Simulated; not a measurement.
# Charge state −1 of O_N in GaN (P6_3mc)

One charge state (−1) of a substitutional impurity in GaN (P6_3mc), run in a cell of 72 host atoms with 1 N taken out and 1 O put in.

Method: plane-wave PAW DFT, r2SCAN; relaxation and single points of a defect supercell at fixed charge in a uniform background.

### 1. Set-up

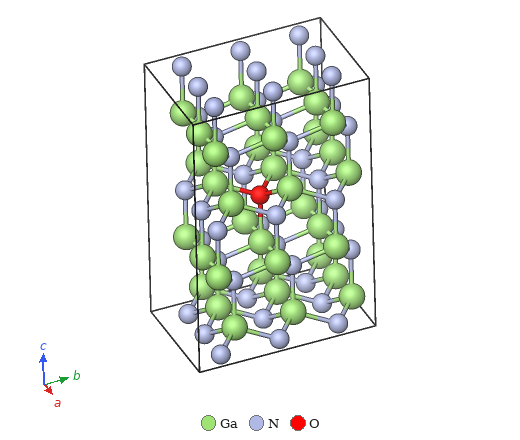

Start, viewed slightly off an axis; gallium green, nitrogen light blue, oxygen red. Some periodic images of atoms are drawn too.

The cell holds 72 atoms: 36 Ga, 35 N and 1 O. Its edges and angles: a = 9.550 Å, b = 9.550 Å, c = 10.368 Å, α = 90.0°, β = 90.0°, γ = 120.0°. It derives from GaN (space group P6_3mc). Nearest the centre at fractional (0.556, 0.444, 0.438): O35 at 0.00 Å, Ga26 at 1.95 Å, Ga58 at 1.95 Å, Ga34 at 1.95 Å, Ga33 at 1.95 Å, N28 at 3.18 Å, N32 at 3.18 Å, N60 at 3.18 Å. The cell carries charge −1.

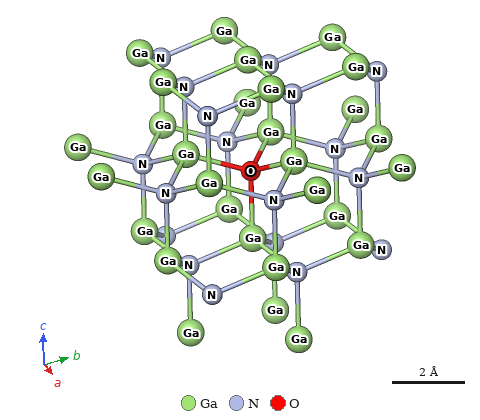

The atoms within 5 Å of the centre.

As a file:

```xyz
72
Lattice="9.5498 0.0000 0.0000 -4.7749 8.2704 0.0000 0.0000 0.0000 10.3677" Properties=species:S:1:pos:R:3 pbc="T T T"
Ga    1.5916    0.9189    2.5873
Ga    0.0000    1.8379    5.1792
N     1.5916    0.9189    4.5405
N     0.0000    1.8379    1.9486
Ga    1.5916    0.9189    7.7711
Ga    0.0000    1.8379   10.3630
N     1.5916    0.9189    9.7243
N     0.0000    1.8379    7.1324
Ga    0.0000    3.6757    2.5873
Ga   -1.5916    4.5947    5.1792
N     0.0000    3.6757    4.5405
N    -1.5916    4.5947    1.9486
Ga    0.0000    3.6757    7.7711
Ga   -1.5916    4.5947   10.3630
N     0.0000    3.6757    9.7243
N    -1.5916    4.5947    7.1324
Ga   -1.5916    6.4325    2.5873
Ga   -3.1833    7.3515    5.1792
N    -1.5916    6.4325    4.5405
N    -3.1833    7.3515    1.9486
Ga   -1.5916    6.4325    7.7711
Ga   -3.1833    7.3515   10.3630
N    -1.5916    6.4325    9.7243
N    -3.1833    7.3515    7.1324
Ga    4.7749    0.9189    2.5873
Ga    3.1833    1.8379    5.1792
N     4.7749    0.9189    4.5405
N     3.1833    1.8379    1.9486
Ga    4.7749    0.9189    7.7711
Ga    3.1833    1.8379   10.3630
N     4.7749    0.9189    9.7243
N     3.1833    1.8379    7.1324
Ga    3.1833    3.6757    2.5873
Ga    1.5916    4.5947    5.1792
O     3.1833    3.6757    4.5405
N     1.5916    4.5947    1.9486
Ga    3.1833    3.6757    7.7711
Ga    1.5916    4.5947   10.3630
N     3.1833    3.6757    9.7243
N     1.5916    4.5947    7.1324
Ga    1.5916    6.4325    2.5873
Ga    0.0000    7.3515    5.1792
N     1.5916    6.4325    4.5405
N     0.0000    7.3515    1.9486
Ga    1.5916    6.4325    7.7711
Ga    0.0000    7.3515   10.3630
N     1.5916    6.4325    9.7243
N     0.0000    7.3515    7.1324
Ga    7.9582    0.9189    2.5873
Ga    6.3665    1.8379    5.1792
N     7.9582    0.9189    4.5405
N     6.3665    1.8379    1.9486
Ga    7.9582    0.9189    7.7711
Ga    6.3665    1.8379   10.3630
N     7.9582    0.9189    9.7243
N     6.3665    1.8379    7.1324
Ga    6.3665    3.6757    2.5873
Ga    4.7749    4.5947    5.1792
N     6.3665    3.6757    4.5405
N     4.7749    4.5947    1.9486
Ga    6.3665    3.6757    7.7711
Ga    4.7749    4.5947   10.3630
N     6.3665    3.6757    9.7243
N     4.7749    4.5947    7.1324
Ga    4.7749    6.4325    2.5873
Ga    3.1833    7.3515    5.1792
N     4.7749    6.4325    4.5405
N     3.1833    7.3515    1.9486
Ga    4.7749    6.4325    7.7711
Ga    3.1833    7.3515   10.3630
N     4.7749    6.4325    9.7243
N     3.1833    7.3515    7.1324
```

Screening for the image-charge correction: ε∞ = (5.83, 5.83, 6.02), ε0 = (10.10, 10.10, 11.19), computed on the host (DFPT, PBEsol, on the r2SCAN cell), and a cell off the functional's own equilibrium shifts the ionic part.

The cell's shortest repeat is 9.5 Å.

### 2. Relaxation, r2SCAN

Each atom starts 0.05 Å or so off its site in a random direction: a symmetric start keeps its symmetry, and would miss off-centre moves and Jahn–Teller distortions. Forces are taken at one point at (¼, ¼, ¼). The cell holds 1 electron more than the neutral one, with a uniform background that keeps it neutral on the whole.

Input file qm1.relax/input.yaml:

```yaml
crystal:
  lattice:
    - [9.54981763, 0.0, 0.0]
    - [-4.77490882, 8.27038467, 0.0]
    - [0.0, 0.0, 10.36766323]
  atoms:
    - { symbol: Ga, position: [0.22222222, 0.11111111, 0.24955312] }
    - { symbol: Ga, position: [0.11111111, 0.22222222, 0.49955312] }
    - { symbol: "N", position: [0.22222222, 0.11111111, 0.43794688] }
    - { symbol: "N", position: [0.11111111, 0.22222222, 0.18794688] }
    - { symbol: Ga, position: [0.22222222, 0.11111111, 0.74955312] }
    - { symbol: Ga, position: [0.11111111, 0.22222222, 0.99955312] }
    - { symbol: "N", position: [0.22222222, 0.11111111, 0.93794688] }
    - { symbol: "N", position: [0.11111111, 0.22222222, 0.68794688] }
    - { symbol: Ga, position: [0.22222222, 0.44444444, 0.24955312] }
    - { symbol: Ga, position: [0.11111111, 0.55555556, 0.49955312] }
    - { symbol: "N", position: [0.22222222, 0.44444444, 0.43794688] }
    - { symbol: "N", position: [0.11111111, 0.55555556, 0.18794688] }
    - { symbol: Ga, position: [0.22222222, 0.44444444, 0.74955312] }
    - { symbol: Ga, position: [0.11111111, 0.55555556, 0.99955312] }
    - { symbol: "N", position: [0.22222222, 0.44444444, 0.93794688] }
    - { symbol: "N", position: [0.11111111, 0.55555556, 0.68794688] }
    - { symbol: Ga, position: [0.22222222, 0.77777778, 0.24955312] }
    - { symbol: Ga, position: [0.11111111, 0.88888889, 0.49955312] }
    - { symbol: "N", position: [0.22222222, 0.77777778, 0.43794688] }
    - { symbol: "N", position: [0.11111111, 0.88888889, 0.18794688] }
    - { symbol: Ga, position: [0.22222222, 0.77777778, 0.74955312] }
    - { symbol: Ga, position: [0.11111111, 0.88888889, 0.99955312] }
    - { symbol: "N", position: [0.22222222, 0.77777778, 0.93794688] }
    - { symbol: "N", position: [0.11111111, 0.88888889, 0.68794688] }
    - { symbol: Ga, position: [0.55555556, 0.11111111, 0.24955312] }
    - { symbol: Ga, position: [0.44444444, 0.22222222, 0.49955312] }
    - { symbol: "N", position: [0.55555556, 0.11111111, 0.43794688] }
    - { symbol: "N", position: [0.44444444, 0.22222222, 0.18794688] }
    - { symbol: Ga, position: [0.55555556, 0.11111111, 0.74955312] }
    - { symbol: Ga, position: [0.44444444, 0.22222222, 0.99955312] }
    - { symbol: "N", position: [0.55555556, 0.11111111, 0.93794688] }
    - { symbol: "N", position: [0.44444444, 0.22222222, 0.68794688] }
    - { symbol: Ga, position: [0.55555556, 0.44444444, 0.24955312] }
    - { symbol: Ga, position: [0.44444444, 0.55555556, 0.49955312] }
    - { symbol: O, position: [0.55555556, 0.44444444, 0.43794688] }
    - { symbol: "N", position: [0.44444444, 0.55555556, 0.18794688] }
    - { symbol: Ga, position: [0.55555556, 0.44444444, 0.74955312] }
    - { symbol: Ga, position: [0.44444444, 0.55555556, 0.99955312] }
    - { symbol: "N", position: [0.55555556, 0.44444444, 0.93794688] }
    - { symbol: "N", position: [0.44444444, 0.55555556, 0.68794688] }
    - { symbol: Ga, position: [0.55555556, 0.77777778, 0.24955312] }
    - { symbol: Ga, position: [0.44444444, 0.88888889, 0.49955312] }
    - { symbol: "N", position: [0.55555556, 0.77777778, 0.43794688] }
    - { symbol: "N", position: [0.44444444, 0.88888889, 0.18794688] }
    - { symbol: Ga, position: [0.55555556, 0.77777778, 0.74955312] }
    - { symbol: Ga, position: [0.44444444, 0.88888889, 0.99955312] }
    - { symbol: "N", position: [0.55555556, 0.77777778, 0.93794688] }
    - { symbol: "N", position: [0.44444444, 0.88888889, 0.68794688] }
    - { symbol: Ga, position: [0.88888889, 0.11111111, 0.24955312] }
    - { symbol: Ga, position: [0.77777778, 0.22222222, 0.49955312] }
    - { symbol: "N", position: [0.88888889, 0.11111111, 0.43794688] }
    - { symbol: "N", position: [0.77777778, 0.22222222, 0.18794688] }
    - { symbol: Ga, position: [0.88888889, 0.11111111, 0.74955312] }
    - { symbol: Ga, position: [0.77777778, 0.22222222, 0.99955312] }
    - { symbol: "N", position: [0.88888889, 0.11111111, 0.93794688] }
    - { symbol: "N", position: [0.77777778, 0.22222222, 0.68794688] }
    - { symbol: Ga, position: [0.88888889, 0.44444444, 0.24955312] }
    - { symbol: Ga, position: [0.77777778, 0.55555556, 0.49955312] }
    - { symbol: "N", position: [0.88888889, 0.44444444, 0.43794688] }
    - { symbol: "N", position: [0.77777778, 0.55555556, 0.18794688] }
    - { symbol: Ga, position: [0.88888889, 0.44444444, 0.74955312] }
    - { symbol: Ga, position: [0.77777778, 0.55555556, 0.99955312] }
    - { symbol: "N", position: [0.88888889, 0.44444444, 0.93794688] }
    - { symbol: "N", position: [0.77777778, 0.55555556, 0.68794688] }
    - { symbol: Ga, position: [0.88888889, 0.77777778, 0.24955312] }
    - { symbol: Ga, position: [0.77777778, 0.88888889, 0.49955312] }
    - { symbol: "N", position: [0.88888889, 0.77777778, 0.43794688] }
    - { symbol: "N", position: [0.77777778, 0.88888889, 0.18794688] }
    - { symbol: Ga, position: [0.88888889, 0.77777778, 0.74955312] }
    - { symbol: Ga, position: [0.77777778, 0.88888889, 0.99955312] }
    - { symbol: "N", position: [0.88888889, 0.77777778, 0.93794688] }
    - { symbol: "N", position: [0.77777778, 0.88888889, 0.68794688] }
  host:
    repeats: [3, 3, 2]
    atoms:
      - { symbol: Ga, position: [0.66666667, 0.33333333, 0.49910624] }
      - { symbol: Ga, position: [0.33333333, 0.66666667, 0.99910624] }
      - { symbol: "N", position: [0.66666667, 0.33333333, 0.87589376] }
      - { symbol: "N", position: [0.33333333, 0.66666667, 0.37589376] }
total_charge: -1
basis:
  ecutwfc: 500
  xc_grid: 2
hamiltonian:
  xc: r2scan
  pseudopotentials: { kind: paw, paw: { folder: soft_1 } }
kpoints:
  mp_grid: { grid: [1, 1, 1], shift: [0.25, 0.25, 0.25] }
scf:
  occupations: { method: fixed }
  max_iter: 100
output:
  forces: true
  charged_corrections:
    epsilon: [5.83, 5.83, 6.02]
    static_epsilon: [10.1, 10.1, 11.19]
    defect_position: [0.555556, 0.444444, 0.437947]
relax:
  f_tol: 0.02
  max_steps: 80
  random_displacement: { amplitude: 0.05, seed: 7319 }
checkpoint:
  write: "../qm1.relax.run"
  compress: false
  write_wavefunctions: true
  write_every: 100000
```

Started as:

```sh
$ dft run input.yaml --threads 8 --pin off --max-ram 15073MiB --backend cpu --events-out ev --progress --plain --runs-dir out
```

Numbers of over 12 decimals in the logs are rounded to 6 here.

The program printed:

```text
[... repeated set-up lines and file paths are left out, and long positions are rounded to six places ...]
Engine: dft, aarch64-unknown-linux-gnu
Pseudopotentials: kind: paw
Pseudopotential: Ga, paw, valence charge 13, recommended cutoff 500 eV (meta_gga), soft_1/Ga.paw
Pseudopotential: N, paw, valence charge 5, recommended cutoff 500 eV (meta_gga), soft_1/N.paw
Pseudopotential: O, paw, valence charge 6, recommended cutoff 500 eV (meta_gga), soft_1/O.paw
Functional definition: r2SCAN
  parameter k0 = 0.174
  parameter k1 = 0.065
  parameter a1 = 4.9479
  exchange = r2scan_x(k0 = k0, k1 = k1, a1 = a1)
  correlation = r2scan_c
Crystal: 72 atoms, lattice volume = 818.845 Å³
Basis set: ecut = 500 eV, 20899 PW (Γ), exchange–correlation on 144×144×160 points (8 copies of the dense FFT grid, shifted against one another)
Bands: 397, of which v1, the nominal top of the filled ones, is band 325 counted from 1 (324 counted from 0)
Symmetry: 1 space group operations
k-points: 1
Non-local potential: Ga, projectors of the file, l = 0: 2, l = 1: 2, l = 2: 3, l = 3: 1
Non-local potential: N, projectors of the file, l = 0: 2, l = 1: 2, l = 2: 1
Non-local potential: O, projectors of the file, l = 0: 2, l = 1: 2, l = 2: 1
PAW form: soft (Blöchl's): semilocal exchange-correlation on the pseudo side does not see the compensation charge
PAW frozen core: Ga, regenerated for the run's functional (the file was generated under x = pbe(κ = 0.804, μ = 0.219515), c = pbe(β = 0.066725))
PAW frozen core: N, regenerated for the run's functional (the file was generated under x = pbe(κ = 0.804, μ = 0.219515), c = pbe(β = 0.066725))
PAW frozen core: O, regenerated for the run's functional (the file was generated under x = pbe(κ = 0.804, μ = 0.219515), c = pbe(β = 0.066725))
PAW one-centre angular grid: Ga, 590 points (default); XC on 160 Gauss nodes
PAW one-centre angular grid: N, 302 points (default); XC on 160 Gauss nodes
PAW one-centre angular grid: O, 302 points (default); XC on 160 Gauss nodes
Initial density: superposition of atomic densities (chi_scale 0.1, normalization cell, long waves kept (reshape's long-wave potential 0.23 eV rms))
Initial wavefunctions: pseudopotential atomic-orbital guess
Functional: x = r2scan, c = r2scan; τ floored in thin density (d = 2e-4 eV/Å³)
SCF iter   1: F=—  HF=-150536.036618 eV  |F-HF|=—  |Δ(HF+E_count)|=         —  Δρ=1.13e-1  dr2=9.62e1  dr2_τ=1.05e1  ethr=3.10e-3  ⟨swp⟩=4.0  Hψ=1042  notcnv=0  defer=67
preconditioner: auto → Resta (q_TF=auto, 2.625 Å⁻¹)  ε∞=4.5  [insulator: Δε(μ)=0.805 eV  Ē_g=17.789 eV  n_scr=236 (ndim 8)  ℏωp=33.1 eV  f_vac=0.000  ε∞_Penn≈4.5]
SCF iter   2: F=—  HF=-150516.810755 eV  |F-HF|=—  |Δ(HF+E_count)|=    1.92e1  Δρ=5.05e-2  dr2=1.21e1  dr2_τ=1.55e0  ethr=3.10e-3  ⟨swp⟩=3.0  Hψ=767  notcnv=0  defer=69
SCF iter   3: F=—  HF=-150518.110676 eV  |F-HF|=—  |Δ(HF+E_count)|=    1.30e0  Δρ=1.96e-2  dr2=2.28e0  dr2_τ=1.68e-1  ethr=1.87e-3  ⟨swp⟩=2.0  Hψ=658  notcnv=0  defer=69
SCF iter   4: F=—  HF=-150518.069914 eV  |F-HF|=—  |Δ(HF+E_count)|=   4.08e-2  Δρ=6.42e-3  dr2=3.22e-1  dr2_τ=3.90e-2  ethr=3.50e-4  ⟨swp⟩=3.0  Hψ=660  notcnv=0  defer=70
SCF iter   5: F=—  HF=-150518.049057 eV  |F-HF|=—  |Δ(HF+E_count)|=   2.09e-2  Δρ=2.50e-3  dr2=3.24e-2  dr2_τ=2.08e-3  ethr=4.96e-5  ⟨swp⟩=3.0  Hψ=763  notcnv=0  defer=70
SCF iter   6: F=—  HF=-150518.064353 eV  |F-HF|=—  |Δ(HF+E_count)|=   1.53e-2  Δρ=6.50e-4  dr2=5.42e-3  dr2_τ=2.16e-4  ethr=4.98e-6  ⟨swp⟩=3.0  Hψ=659  notcnv=0  defer=70
SCF iter   7: F=—  HF=-150518.064774 eV  |F-HF|=—  |Δ(HF+E_count)|=   4.21e-4  Δρ=2.39e-4  dr2=4.72e-4  dr2_τ=6.86e-5  ethr=8.34e-7  ⟨swp⟩=2.0  Hψ=657  notcnv=0  defer=70
SCF iter   8: F=—  HF=-150518.064705 eV  |F-HF|=—  |Δ(HF+E_count)|=   6.88e-5  Δρ=6.79e-5  dr2=2.58e-5  dr2_τ=1.87e-6  ethr=7.26e-8  ⟨swp⟩=2.0  Hψ=714  notcnv=0  defer=70
SCF iter   9: F=-150518.064732 eV  HF=-150518.064736 eV  |F-HF|=3.69e-6  |Δ(HF+E_count)|=   3.08e-5  Δρ=2.14e-5  dr2=2.93e-6  dr2_τ=1.60e-7  ethr=1.54e-9  ⟨swp⟩=4.0  Hψ=1362  notcnv=0
SCF 1 converged in 9 iterations: F = -150518.064732 eV  dr2 = 2.93e-6
  greatest PAW one-centre occupation: 0.995 electrons in one spin orbital (limit 2), on the Ga atom at site 32 (counted from 0), in its partial waves of l = 2
relax step   1: F+E_penalty+E_count = -150518.06473227 eV  Δ(F+E_penalty+E_count) = +0.000e0 eV  max|allowed force component| = 1.558e0 eV/Å  Δτ_max = 0.0000 Å  (9 SCF iters, dr2 threshold 1.00e-5 eV, accepted)
[...]
relax step   2: F+E_penalty+E_count = -150519.34652475 eV  Δ(F+E_penalty+E_count) = -1.282e0 eV  max|allowed force component| = 8.764e-1 eV/Å  Δτ_max = 0.0687 Å  (6 SCF iters, dr2 threshold 1.00e-4 eV, accepted)
relax step   3: F+E_penalty+E_count = -150519.80095532 eV  Δ(F+E_penalty+E_count) = -4.544e-1 eV  max|allowed force component| = 3.853e-2 eV/Å  Δτ_max = 0.0544 Å  (6 SCF iters, dr2 threshold 4.80e-5 eV, accepted)
relax step   4: F+E_penalty+E_count = -150519.80096350 eV  Δ(F+E_penalty+E_count) = -8.171e-6 eV  max|allowed force component| = 3.880e-2 eV/Å  Δτ_max = 0.0000 Å  (4 SCF iters, accepted)
relax step   5: F+E_penalty+E_count = -150519.80133300 eV  Δ(F+E_penalty+E_count) = -3.695e-4 eV  max|allowed force component| = 4.451e-2 eV/Å  Δτ_max = 0.0110 Å  (6 SCF iters, accepted)
relax step   6: F+E_penalty+E_count = -150519.80188165 eV  Δ(F+E_penalty+E_count) = -5.486e-4 eV  max|allowed force component| = 1.140e-2 eV/Å  Δτ_max = 0.0037 Å  (5 SCF iters, dr2 threshold 1.98e-6 eV, accepted)
[...]
relax step   7: F+E_penalty+E_count = -150519.80188173 eV  Δ(F+E_penalty+E_count) = -8.353e-8 eV  max|allowed force component| = 1.129e-2 eV/Å  Δτ_max = 0.0000 Å  (3 SCF iters, accepted)
NSCF: frozen V_eff on 1 k-points
the band table was solved once a step of the walk had ended and its energy, with any forces and stress, was formed, with the checks that follow a solve (1477 applications of the Hamiltonian). They found nothing against the state; [...]
iter 1 solved again at ethr=3.72e-12 eV; its pass at ethr=3.10e-3 eV (dr2=2.42e-8 eV) is discarded
SCF iter   1: F=—  HF=-150519.801882 eV  |F-HF|=—  |Δ(HF+E_count)|=         —  Δρ=1.78e-6  dr2=2.41e-8  dr2_τ=3.30e-9  ethr=3.72e-12  ⟨swp⟩=2.0  Hψ=1316  notcnv=0
SCF iter   2: F=-150519.801882 eV  HF=-150519.801882 eV  |F-HF|=1.51e-9  |Δ(HF+E_count)|=   1.54e-9  Δρ=7.85e-7  dr2=5.91e-9  dr2_τ=4.13e-10  ethr=3.71e-12  ⟨swp⟩=3.0  Hψ=1051  notcnv=0
SCF 8 converged in 2 iterations: F = -150519.801882 eV  dr2 = 5.91e-9
NSCF: frozen V_eff on 1 k-points
the band table was solved once a step of the walk had ended and its energy, with any forces and stress, was formed, with the checks that follow a solve (1126 applications of the Hamiltonian). They found nothing against the state; [...]
SCF converged after 2 iterations
Free energy (F): -150519.801882 eV
Harris-Foulkes:  -150519.801882 eV  (|F-HF|=1.51e-9)
Internal energy: -150519.801882 eV  (E = F + TS)
E sigma→0 (E₀):  -150519.801882 eV
Fermi energy:    13.068801 eV
--- Per-component energies (eV) ---
  E_band       = -548.071932
  E_kinetic    = 8721.025372
  E_local      = -51090.574398  (includes V_loc(G=0)·N_el)
  E_nonlocal   = -1893.447388
  E_hartree    = 32401.831131
  E_xc         = -4198.579806
  E_vxc        = -5082.798087  (∫ρ·V_xc dr)
  E_paw        = -77117.721716  (= ΣΔE_a)
  E_vpaw       = -16284.121262  (= ΣTr[D̂ρ^β])
  E_aug_tail   = 0.001114  (compensation charges beyond the density's cutoff)
  E_vtau       = 278.180391  (kinetic-family band-sum trace: ∫τ·v_τ [+ j·A + Jᵃ·Aᵃ] dr)
  E_ewald      = -57317.759129
  E_core_change = -24.577061  (= ΣΔE_core)
  E_smearing   = -0.000000  (= −TS)
  E_closure    = 0.000000  (closes the sum)
  E_deformation_potential = -18.080063  (in the stress; not in F)
  Σ components = -150519.801882   (vs F -150519.801882, Δ=0.00e0)
--- Forces (eV/Å), atoms counted from 1 ---
  atom   1  Ga     0.00184396     0.00381180    -0.00078797
  atom   2  Ga    -0.00008966    -0.00037191    -0.00328119
  [... 23 atoms left out ...]
  atom  26  Ga     0.00033690    -0.00465992     0.00292079
  [... 1 atom left out ...]
  atom  28  N     -0.00219007    -0.00279511     0.00018953
  [... 3 atoms left out ...]
  atom  32  N     -0.00263812    -0.00145074     0.00242003
  atom  33  Ga    -0.00168126    -0.00316930    -0.00849301
  atom  34  Ga    -0.00599720     0.00357209     0.01133638
  atom  35  O     -0.00152299    -0.00072401     0.00091546
  atom  36  N     -0.00141370    -0.00074450     0.00026847
  [... 21 atoms left out ...]
  atom  58  Ga    -0.00226190     0.00228766     0.00481447
  [... 1 atom left out ...]
  atom  60  N      0.00388586     0.00183828     0.00076899
  [... 3 atoms left out ...]
  atom  64  N      0.00307073    -0.00011839     0.00150571
  [... 8 atoms left out ...]
  max |Σ_I F_I| component: 2.55e-3 eV/Å
--- Charged-cell corrections in eV (Makov–Payne, q = -1.000 e, ε = [10.100, 10.100, 11.190]) ---
  F (periodic)     = -150519.801882  (uncorrected; the corrections below are reported, never added to it)
  E_corr1          = +0.209877  (monopole, q²α_M/2ε̄L, of the cell on which ε is isotropic)
  F Makov-Payne    = -150519.592005  (F + E_corr1; no measured alignment; for a localised charge, not one spread in a band: unchecked)
  no potential alignment in this run, which stands beside a crystal: run the host's input off dft write-host-input, and read the two finished runs by dft place-levels (neither reads a slab, a wire or a sheet, whose cell leaves a vacuum)
--- Band table (eV) ---
  k-point 0: bands = ["-10.7536", "-7.1052", "-6.9069", "-6.8902", [... 389 left out ...] "18.4920", "18.5948", "18.8120", "18.8798"]
--- Relaxed structure (7 steps of the walk, 7 accepted, 0 SCFs on fresh bases) ---
  F+E_penalty+E_count = -150519.80188173 eV   max|allowed force component| = 1.129e-2 eV/Å
  atoms:
    - { symbol: Ga, position: [0.223024, 0.111345, 0.249066] }
    - { symbol: Ga, position: [0.112127, 0.222345, 0.499673] }
    [... 23 atoms left out ...]
    - { symbol: Ga, position: [0.442643, 0.216485, 0.501356] }
    [... 1 atom left out ...]
    - { symbol: N, position: [0.444567, 0.221288, 0.185990] }
    [... 3 atoms left out ...]
    - { symbol: N, position: [0.444555, 0.221852, 0.688619] }
    - { symbol: Ga, position: [0.556251, 0.444296, 0.241779] }
    - { symbol: Ga, position: [0.442964, 0.557855, 0.501209] }
    - { symbol: O, position: [0.557156, 0.443172, 0.435406] }
    - { symbol: N, position: [0.444710, 0.556178, 0.186006] }
    [... 21 atoms left out ...]
    - { symbol: Ga, position: [0.784054, 0.557959, 0.501364] }
    [... 1 atom left out ...]
    - { symbol: N, position: [0.779442, 0.556074, 0.186392] }
    [... 3 atoms left out ...]
    - { symbol: N, position: [0.778887, 0.556043, 0.688951] }
    [... 8 atoms left out ...]
```

The job ended after 2.1 min (8 threads of Arm Neoverse V1, shared host; peak memory 2.9 GiB; 16 min of CPU time).

(Continued in part 2 of 2.)

[Logs are printed without paths, hosts, clocks, repeated set-up lines and the standing remarks that a program may print on its own settings, such as how far it seeks lower states.]

[Hosts, paths, dates, database ids (printed as entryN), source tags and the programs' standing remarks are cut or masked in the printed files.]

[A defect's name tells the site on which it was built; relaxed atoms can leave that site.]

[For some hosts the program warned that the k-mesh of the response run may be too coarse for force constants and the static dielectric constant; such warnings are not shown here.]
